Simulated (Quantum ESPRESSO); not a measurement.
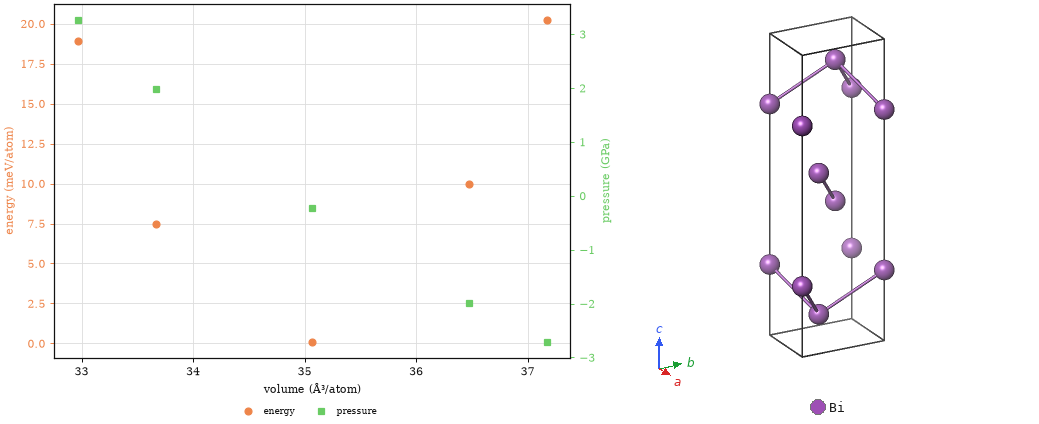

The plot gives the computed energy and pressure against volume for Bi, space group R-3m (No. 166). The conventional cell is drawn beside the plot.

Cell as given: a = 4.729 Å, b = 4.729 Å, c = 4.729 Å, α = 57.30°, β = 57.30°, γ = 57.30°; 2 atoms.

Method: plane-wave DFT, no spin polarisation; energies at scaled volumes of the given cell, shape and fractions fixed, counted from the fit's minimum, third-order Birch-Murnaghan fit (Quantum ESPRESSO 7.5). Level: r2SCAN.

k mesh 5×5×5; occupations Fermi–Dirac; smearing width 0.05 eV; potentials SG15 PBE 1.2; wave cutoff 898 eV; density cutoff 3592 eV.

The points at volume 34.37 Å³/atom and 35.77 Å³/atom are left out of the plot. What values does the calculation give there?

```tsv
volume (Å³/atom)	energy (meV/atom)	pressure (GPa)
34.37	1.38	0.82
35.77	3.12	-1.15
```

Limits of the calculation: coarse k mesh; potentials made for another functional; spin-orbit coupling left out, heavy elements; shape and atomic fractions are frozen while scaling, which makes layered, chain and framework solids too stiff.

Run time: the r2SCAN equation of state behind this (2 atoms in its input) took 11 min (wall time) on 4 MPI ranks of Arm Neoverse V1. Command: `OMP_NUM_THREADS=1 mpirun -n 4 pw.x -nk 2 -in pw.in > pw.out`. The host was shared with other jobs.
